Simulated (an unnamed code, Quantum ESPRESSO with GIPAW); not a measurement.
# Solid-state NMR of LiF by GIPAW

Wanted: NMR shieldings for each site of LiF.

Main program and level: Quantum ESPRESSO with GIPAW 8.0dev (patched build); DFT, PBE, plane-wave PAW (pslibrary 1.0.0 recipes), scalar-relativistic, GIPAW; a patched development version of the program.

**1. The structure**

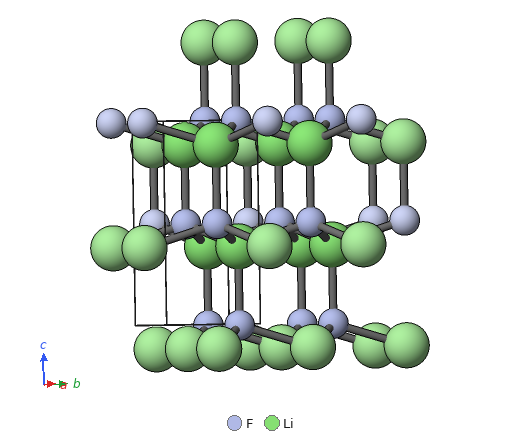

The starting structure, seen slightly off an axis (fluorine light blue, lithium green). 2×2×1 cells are drawn. Some periodic images of atoms are drawn too.

The cell is a computed entry of the Materials Project; it need not be the form that is stable at ambient conditions.

This structure had its atoms and cell relaxed beforehand (DFT, PBE, plane-wave PAW (pslibrary 1.0.0 recipes), Quantum ESPRESSO with GIPAW), starting from the database entry, since shieldings follow bond lengths closely.

**2. Self-consistent run**

The shielding is a linear response of the occupied states, which this run provides. It is converged far beyond what an energy needs, since the response uses the wavefunctions themselves. No empty states are asked for: the response is solved without them. The mesh has a spacing of 0.34 Å⁻¹ at most. The PAW files were made with ld1.x from the pslibrary 1.0.0 recipes, with GIPAW reconstruction switched on.

Contents of scf.in:

```
&control
  calculation = 'scf'
  prefix = 'x'
  outdir = './tmp/'
  pseudo_dir = './'
/
&system
  ibrav = 0
  nat = 4
  ntyp = 2
  ecutwfc = 55
  ecutrho = 330
  nbnd = 10
/
&electrons
  conv_thr = 1.0d-10
  mixing_beta = 0.7
  electron_maxstep = 100
/
ATOMIC_SPECIES
  F 18.998 F.pbe-n-kjpaw_psl.1.0.0-gipaw.UPF
  Li 6.940 Li.pbe-sl-kjpaw_psl.1.0.0-gipaw.UPF
CELL_PARAMETERS angstrom
  3.11880621 -0.00000000 0.00000000
  -1.55940310 2.70096540 0.00000000
  0.00000000 0.00000000 4.88708328
ATOMIC_POSITIONS crystal
  F 0.66666667 0.33333333 0.49385424
  F 0.33333333 0.66666667 0.99385424
  Li 0.66666667 0.33333333 0.88114376
  Li 0.33333333 0.66666667 0.38114376
K_POINTS automatic
  7 7 4 0 0 0
```

The run is started by

```sh
mpirun -np 2 pw.x -nk 2 -in scf.in > scf.out
```

The program printed:

```text
using ibrav=0 with symmetry is DISCOURAGED, use correct ibrav instead

     bravais-lattice index     =            0
     lattice parameter (alat)  =       5.8937  a.u.
     unit-cell volume          =     277.8138 (a.u.)^3
     number of atoms/cell      =            4
     number of atomic types    =            2
     number of electrons       =        20.00
     number of Kohn-Sham states=           10
     kinetic-energy cutoff     =      55.0000  Ry
     charge density cutoff     =     330.0000  Ry
     scf convergence threshold =      1.0E-10
     mixing beta               =       0.7000
     number of iterations used =            8  plain     mixing
     Exchange-correlation= SLA-PW-PBX-PBC
                           (   1   4   3   4   0   0   0)
[...]
F                 7.00    18.99800     F ( 1.00)
     Li                3.00     6.94000     Li( 1.00)

     12 Sym. Ops. (no inversion) found ( 6 have fractional translation)
[...]
number of k points=    24
[...]
Dense  grid:    28061 G-vectors     FFT dimensions: (  36,  36,  54)

     Smooth grid:    15259 G-vectors     FFT dimensions: (  27,  27,  48)

     Check: negative core charge=   -0.000003

     Initial potential from superposition of free atoms

     starting charge      19.9908, renormalised to      20.0000
     Starting wfcs are   18 randomized atomic wfcs

     Self-consistent Calculation

     iteration #  1     ecut=    55.00 Ry     beta= 0.70
     Davidson diagonalization with overlap
     ethr =  1.00E-02,  avg # of iterations =  1.0

     total energy              =    -149.18292823 Ry
     estimated scf accuracy    <       0.39827977 Ry

     iteration #  2     ecut=    55.00 Ry     beta= 0.70
     Davidson diagonalization with overlap
     ethr =  1.99E-03,  avg # of iterations =  3.4

     total energy              =    -149.29948602 Ry
     estimated scf accuracy    <       0.35965117 Ry

     iteration #  3     ecut=    55.00 Ry     beta= 0.70
     Davidson diagonalization with overlap
     ethr =  1.80E-03,  avg # of iterations =  2.0

     total energy              =    -149.37036270 Ry
     estimated scf accuracy    <       0.00218806 Ry

[...]
total energy              =    -149.37275887 Ry
[...]
iteration # 11     ecut=    55.00 Ry     beta= 0.70
     Davidson diagonalization with overlap
     ethr =  7.16E-12,  avg # of iterations =  2.0

     total energy              =    -149.37275887 Ry
     estimated scf accuracy    <          1.2E-10 Ry

     iteration # 12     ecut=    55.00 Ry     beta= 0.70
     Davidson diagonalization with overlap
     ethr =  6.11E-13,  avg # of iterations =  4.8

     End of self-consistent calculation
     [one-electron energies left out]

!    total energy              =    -149.37275887 Ry
     total all-electron energy =      -430.198218 Ry
     estimated scf accuracy    <          2.5E-12 Ry

     The total energy is the sum of the following terms:
     one-electron contribution =     -69.90490298 Ry
     hartree contribution      =      42.23163295 Ry
     xc contribution           =     -26.74054252 Ry
     ewald contribution        =     -72.78566139 Ry
     one-center paw contrib.   =     -22.17328494 Ry

     convergence has been achieved in  12 iterations
[...]
JOB DONE.
```

Wall time 7.8 s (2 MPI ranks of Arm Neoverse V2, shared host); peak memory 0.14 GiB.

It converged in 12 cycles to an estimated accuracy of 2e-12 Ry, on 24 irreducible k-points.

**3. GIPAW: job nmr**

The job finds the current that a weak uniform field induces (applied as a long wave, q_gipaw) and the field that this current makes at each nucleus. On atoms with p or d valence electrons much of the paramagnetic part arises close to the nucleus, where the PAW partial waves rebuild the true states. pawproj makes the reconstruction use the PAW data sets' own projectors.

Contents of nmr.in:

```
&inputgipaw
  job = 'nmr'
  prefix = 'x'
  tmp_dir = './tmp/'
  restart_mode = 'from_scratch'
  verbosity = 'low'
  q_gipaw = 0.01
  spline_ps = .true.
  conv_threshold = 1.0d-14
  use_nmr_macroscopic_shape = .true.
  pawproj(1) = .true.
  pawproj(2) = .true.
/
```

The run is started by

```sh
mpirun -np 2 gipaw.x -nk 2 -in nmr.in > nmr.out
```

The program printed:

```text
[banner, memory and clock lines left out]
[a note of our patched build left out]

     Parallelizing q-star over 1 images

     IMPORTANT: XC functional enforced from input :
     Exchange-correlation= PBE
                           (   1   4   3   4   0   0   0)
     Any further DFT definition will be discarded
     Please, verify this is what you really want

     Check: negative core charge=   -0.000003
[...]
WARNING: some symmetry operations do not permute x, y and z, so the susceptibility and the shape term are
     wrong: all shieldings move alike (in wurtzite BN nosym gave 13 and 6 ppm more at 3 and 6 points an axis).
     Run pw.x with nosym, and raise the mesh until the susceptibility stays

     alpha_pv=     80.9988 eV

     spline_ps is .false., expect some extrapolation errors

     q-space interpolation up to    66.00 Rydberg

     GIPAW job: nmr
     NMR macroscopic correction: yes
             0.6667          0.0000          0.0000
             0.0000          0.6667          0.0000
             0.0000          0.0000          0.6667
[...]
Computing the magnetic susceptibility     isolve=0    ethr=  0.1000E-13
     Starting from scratch
     k-point #    1 of    12      pool #  1    cpu time:       0.8
[...]
cdiaghg: 2 of 38 basis vectors are nearly dependent and left out; further cases are not reported
[...]
End of magnetic susceptibility calculation

     f-sum rule (1st term):
           -15.0453          0.0000          0.0000
             0.0000        -15.0453          0.0000
             0.0000         -0.0000        -15.0398

     f-sum rule (2nd term):
            -0.6955          0.0000          0.0000
             0.0000         -0.6955          0.0000
             0.0000          0.0000         -0.7009

     f-sum rule (should be   -15.7346):
           -15.7408          0.0000          0.0000
             0.0000        -15.7408          0.0000
             0.0000         -0.0000        -15.7407

[... susceptibilities left out ...]
     Contributions to the NMR chemical shifts: -------------------------------

     Macroscopic shape contribution in ppm:                    5.31
             5.7884         -0.0000         -0.0000
            -0.0000          5.7884         -0.0000
            -0.0000         -0.0000          4.3459

     Core contribution in ppm:

     Atom  1  F   pos: (  0.500000  0.288675  0.773856)  core sigma:         306.42
     Atom  2  F   pos: ( -0.000000  0.577350  1.557342)  core sigma:         306.42
     Atom  3  Li  pos: (  0.500000  0.288675  1.380728)  core sigma:           0.00
     Atom  4  Li  pos: ( -0.000000  0.577350  0.597242)  core sigma:           0.00

     Bare contribution in ppm:

     Atom  1  F   pos: (  0.500000  0.288675  0.773856)  bare sigma:         106.04
[...]
Atom  2  F   pos: ( -0.000000  0.577350  1.557342)  bare sigma:         106.04
[...]
Atom  3  Li  pos: (  0.500000  0.288675  1.380728)  bare sigma:          13.83
[...]
Atom  4  Li  pos: ( -0.000000  0.577350  0.597242)  bare sigma:          13.83
[...]
Diamagnetic contribution in ppm:

     Atom  1  F   pos: (  0.500000  0.288675  0.773856)  dia sigma:          43.27
[...]
Atom  2  F   pos: ( -0.000000  0.577350  1.557342)  dia sigma:          43.27
[...]
Atom  3  Li  pos: (  0.500000  0.288675  1.380728)  dia sigma:          70.26
[...]
Atom  4  Li  pos: ( -0.000000  0.577350  0.597242)  dia sigma:          70.26
[...]
Paramagnetic contribution in ppm:

     Atom  1  F   pos: (  0.500000  0.288675  0.773856)  para sigma:         214.79
[...]
Atom  2  F   pos: ( -0.000000  0.577350  1.557342)  para sigma:         214.79
[...]
Atom  3  Li  pos: (  0.500000  0.288675  1.380728)  para sigma:          -1.71
[...]
Atom  4  Li  pos: ( -0.000000  0.577350  0.597242)  para sigma:          -1.71
[...]
Paramagnetic US occ-occ contribution in ppm:

     Atom  1  F   pos: (  0.500000  0.288675  0.773856)  para_oo sigma:          -0.48
[...]
Atom  2  F   pos: ( -0.000000  0.577350  1.557342)  para_oo sigma:          -0.48
[...]
Atom  3  Li  pos: (  0.500000  0.288675  1.380728)  para_oo sigma:          -0.01
[...]
Atom  4  Li  pos: ( -0.000000  0.577350  0.597242)  para_oo sigma:          -0.01
[...]
Paramagnetic US L_R Q_R contribution in ppm:

     Atom  1  F   pos: (  0.500000  0.288675  0.773856)  para_lq sigma:        -298.98
[...]
Atom  2  F   pos: ( -0.000000  0.577350  1.557342)  para_lq sigma:        -298.98
[...]
Atom  3  Li  pos: (  0.500000  0.288675  1.380728)  para_lq sigma:          -0.30
[...]
Atom  4  Li  pos: ( -0.000000  0.577350  0.597242)  para_lq sigma:          -0.30
[...]
Total NMR chemical shifts in ppm: ---------------------------------------
     (adopting the Simpson convention for anisotropy and asymmetry)-----------

     Atom  1  F   pos: (  0.500000  0.288675  0.773856)  Total sigma:         376.36
           376.7505          0.0000          0.0000
             0.0000        376.7505         -0.0000
             0.0000         -0.0000        375.5885

     F       1    anisotropy:     -1.16    eta:    0.0000
[...]
Atom  2  F   pos: ( -0.000000  0.577350  1.557342)  Total sigma:         376.36
[... its tensor is left out ...]
     Atom  3  Li  pos: (  0.500000  0.288675  1.380728)  Total sigma:          87.39
            88.1182          0.0000          0.0000
             0.0000         88.1182         -0.0000
             0.0000         -0.0000         85.9301

     Li      3    anisotropy:     -2.19    eta:    0.0000
[...]
Atom  4  Li  pos: ( -0.000000  0.577350  0.597242)  Total sigma:          87.39
[... its tensor is left out ...]
```

Elapsed: 90 s, on 2 MPI ranks; peak memory 0.13 GiB.

The f-sum rule is met to 0.0062 of 15.7 (0.04 %). Converged shieldings require that this miss be small, but a small miss does not prove them. gipaw.x warns that with these symmetry operations the susceptibility and the shape term are unreliable; the other terms are not touched.

From the symmetric part of each tensor, with principal values σ11 ≤ σ22 ≤ σ33: σ_iso is their mean, the span is σ33 − σ11 and the skew 3(σ_iso − σ22)/span. (gipaw.x prints an anisotropy in another convention.)

| site | atom no. | atoms in cell | σ_iso (ppm) | span (ppm) | skew |
| --- | --- | --- | --- | --- | --- |
| F | 1 | 2 | 371.1 | 0.3 | - |
| Li | 3 | 2 | 82.08 | 0.75 | -1.00 |

The printed totals hold a macroscopic shape term of 5.3 ppm, which is taken off the shieldings here and below (some reference lines add a sphere's term back, as they say). It is the term of a spherical sample, from the valence susceptibility, a rough estimate, since the susceptibility converges slowly and lacks part of the PAW terms, above all in hexagonal and trigonal cells. Differences within the crystal don't depend on it, but shieldings of different compounds can't be compared to better than a few ppm without it.

An axis of order three or more runs through F and Li, so two principal values coincide and the skew is ±1.

How the isotropic values are made up (ppm). The core part is that of the free atom's core; bare is the current of the smooth valence states; the last two are what the PAW spheres add to the diamagnetic and the paramagnetic current:

| site | core | bare | reconstruction, dia | reconstruction, para |
| --- | --- | --- | --- | --- |
| F | 306.4 | 106.0 | 43.3 | -84.7 |
| Li | 0.0 | 13.8 | 70.3 | -2.0 |

7Li also has a quadrupolar coupling here. It is not given: on PAW files the efg job of this gipaw.x leaves out the augmentation charge of neighbouring atoms and can miss by tens of per cent.

**4. NMR parameters by site**

A shielding is counted from the bare nucleus and a shift from a reference compound, with the opposite sign. A fitted line does better than one reference, as its slope takes up part of the functional's error. For ¹H and ⁷Li, with little paramagnetic shielding, slope and scatter come mostly from geometry, vibration and the shape term.

Shifts follow from reference lines fitted to measured solids with this functional and these files. 19F: δ = (115.9 − σ) / 1.171, zero at CFCl3, fitted to 6 measured values, from BaF2, CdF2, KF, MgF2, NaF and ZnF2, with a scatter of 6.7 ppm r.m.s. (this compound left out) (CaF2 fall off this line, as semilocal functionals put their cations' empty d or f shells too low, and are left out), on σ without the shape term; 7Li: δ = (88.17 − σ), zero at aqueous Li+, fitted to 4 measured values, from Li2O, Li2S, LiBr and LiCl, with a scatter of 1.2 ppm r.m.s. (this compound left out), with σ taken with the shape term of a sphere (5.3 ppm here). Kinds of site that fitted badly were split off after the misses were seen, so the scatter is that of the points kept.

Covalently bonded atoms count as neighbours within 1.18 times the sum of their radii. Otherwise a cation's neighbours lie within 1.2 times its shortest bond (1.3 for large cations, each anion's radius taken off where they differ), and an anion's are the cations that count it.

| site | atom no. | atoms in cell | surroundings | bonds (Å) | δ_iso (ppm) |
| --- | --- | --- | --- | --- | --- |
| F | 1 | 2 | bound to Li4 | 1.88 to 1.89 | -217.9 |
| Li | 3 | 2 | LiF4 | 1.88 to 1.89 | 0.78 |

Simulated spectrum, 19F MAS at 25 kHz, 9.4 T (376.7 MHz), lines broadened by 2 ppm; rigid lattice, with dipolar and J couplings left out: a single narrow line at -217.9 ppm.

**5. What the settings change**

Each row names what was changed: the structure as given shows what the relaxation did; another cutoff tests the basis; another file of one element tests how much hangs on the way the file is built; another mesh tests the sampling of the zone.

Changes of σ_iso (ppm) against the run above (PBE, cutoffs 55 and 330 Ry, mesh 7×7×4, 3.2 min). Times are CPU times of pw.x and gipaw.x together, on 2 MPI ranks of Arm Neoverse V2, shared host; on a shared host they are rough. A run is marked as doubtful where the f-sum miss passes 0.015 electrons, or that much for each three atoms in larger cells (with Tl, Pb, Hg, Bi or Sn a third of that, or a mesh spacing over 0.26 Å⁻¹), or where the susceptibility is unphysically large.

| run | CPU time | f-sum miss | F | Li |
| --- | --- | --- | --- | --- |
| structure as given | 3.2 min | 0.0062 | -4.0 | -0.59 |
| cutoffs 35 and 330 Ry (marked) | 95 s | 0.083 | +0.8 | +0.12 |
| file Li.pbe-s-kjpaw, cutoffs 115 and 690 Ry | 8.8 min | 3.0e-4 | -0.7 | -0.05 |
| mesh 4×4×2 (coarse on purpose) | 68 s | 0.0085 | -1.1 | -0.02 |

The largest move is -4.0 ppm, on F, from structure as given.

**6. Summary of results**

```json
{"19F shift": "-217.9 ppm", "7Li shift": "0.78 ppm"}
```

**Reading.** 19F has one site (bound to Li4), with isotropic shift -217.9 ppm. 7Li has one site (LiF4), with isotropic shift 0.78 ppm. A finer mesh and a higher cutoff were not carried through on these files. The cheaper run with mesh 4×4×2 takes about 35 % of the time and is off by 1.1 ppm on F. This build of gipaw.x prints that it is not audited and that its numbers are no references by themselves. It also reports spline_ps as false although the input sets it; why was not traced. The sphere term behind these shifts is unreliable in hexagonal and trigonal cells, by up to a few ppm. 1 further run of this session failed or came with warnings and is not shown (1 stopped by an error).

[Banner, clock, file and message-heading lines were taken out of the pw.x and gipaw.x logs.]

[Logs are printed without paths, hosts, clocks, repeated set-up lines and the standing remarks that a program may print on its own settings, such as how far it seeks lower states.]

[Hosts, paths, dates, database ids (printed as entryN), source tags and the programs' standing remarks are cut or masked in the printed files.]

[Where no reference line passes its bar on scatter, no shift is given, so a measured shift of this compound may stand uncompared.]
